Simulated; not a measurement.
**Run report: Si2H5F, single-point calculation**

The run: single-point calculation of Si2H5F. Method and program: RKS CAM-B3LYP-D4/def2-TZVPP.

The geometry comes from this level: PBE0-D4/def2-TZVP.

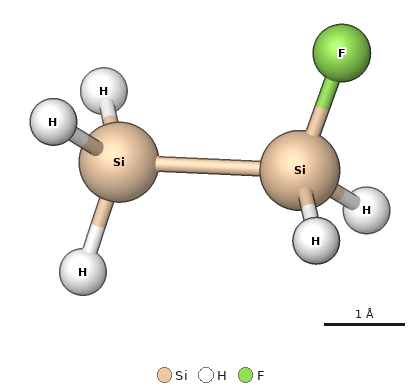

Figure 1. The structure as given in the input (ball-and-stick view, seen at a tilt).

## The input
```yaml
crystal:
  periodic: [false, false, false]
  atoms:
    - {symbol: Si, position_ang: [-0.638070, -1.404755, 0.587097]}
    - {symbol: H, position_ang: [-1.446143, -2.583670, 0.178658]}
    - {symbol: H, position_ang: [-0.570447, -1.359535, 2.071365]}
    - {symbol: Si, position_ang: [-1.524751, 0.579484, -0.286201]}
    - {symbol: F, position_ang: [0.855687, -1.620134, 0.035295]}
    - {symbol: H, position_ang: [-2.906404, 0.745409, 0.242577]}
    - {symbol: H, position_ang: [-0.704374, 1.747655, 0.128993]}
    - {symbol: H, position_ang: [-1.578605, 0.521501, -1.770687]}
basis:
  gaussian: {orbitals: def2-TZVPP}
hamiltonian: {xc: {name: CAM-B3LYP}, dispersion: d4}
```

Run on 8 threads of Intel Xeon @ 2.50GHz, 180 GiB of memory available, shared host.

Command:
```bash
dft run in.yaml --threads 8 --pin off --events-out ev --progress --plain --max-ram 19148MiB
```

## Output
```
Functional definition: CAM-B3LYP
  name "CAM-B3LYP"
  cite "Yanai, Tew & Handy, Chem. Phys. Lett. 393, 51 (2004) doi:10.1016/j.cplett.2004.06.011"
  cite "Iikura, Tsuneda, Yanai & Hirao, J. Chem. Phys. 115, 3540 (2001) doi:10.1063/1.1383587"
  cite "Becke, Phys. Rev. A 38, 3098 (1988) doi:10.1103/PhysRevA.38.3098"
  cite "Lee, Yang & Parr, Phys. Rev. B 37, 785 (1988) doi:10.1103/PhysRevB.37.785"
  cite "Vosko, Wilk & Nusair, Can. J. Phys. 58, 1200 (1980) doi:10.1139/p80-159"
  parameter alpha = 0.19
  parameter beta = 0.46
  parameter omega = 0.33/bohr
  parameter ac = 0.81
  # Exact exchange under (alpha + beta erf(omega r))/r, Becke's under what is left of 1/r.
  exchange = (1 - alpha - beta)*b88_x + beta*b88_x_sr(omega) + alpha*exact_x + beta*exact_x_lr(omega)
  correlation = (1 - ac)*vwn5_c + ac*lyp_c
1033 factors; their error is unknown
258 factors; integrals over basis functions are off by at most 1.6e-5 eV
mean field evaluation 1: about -18554.8344 eV, gradient 3.2e1 eV
mean field evaluation 2: about -18553.8096 eV, gradient 4.5e1 eV
mean field evaluation 4: about -18556.3407 eV, gradient 5.1e-1 eV
mean field evaluation 8: about -18556.3656 eV, gradient 7.4e-3 eV
mean field -18556.36561509 eV, -681.9338583983 hartree, gradient 7.9e-5 eV, S^2 0.000000; 0 other end points of the search recorded, 0 dependent functions left out
reference -18556.36573970 eV, -681.9338629776 hartree; 21, 21 occupied and 164, 164 virtual orbitals, 1033 factors
Total energy: -18556.48314139 eV, -681.9381774101 hartree
```

## Key numbers

| quantity | value |
| --- | --- |
| outcome | converged |
| total energy | −18556.4831 eV |
| mean-field energy | −18556.3657 eV |
| dispersion energy | −0.1174 eV |
| SCF solution under orbital rotations | stable |
| wall time | 5.5 s (CPU time 13 s) |
| peak memory | 0.62 GiB |
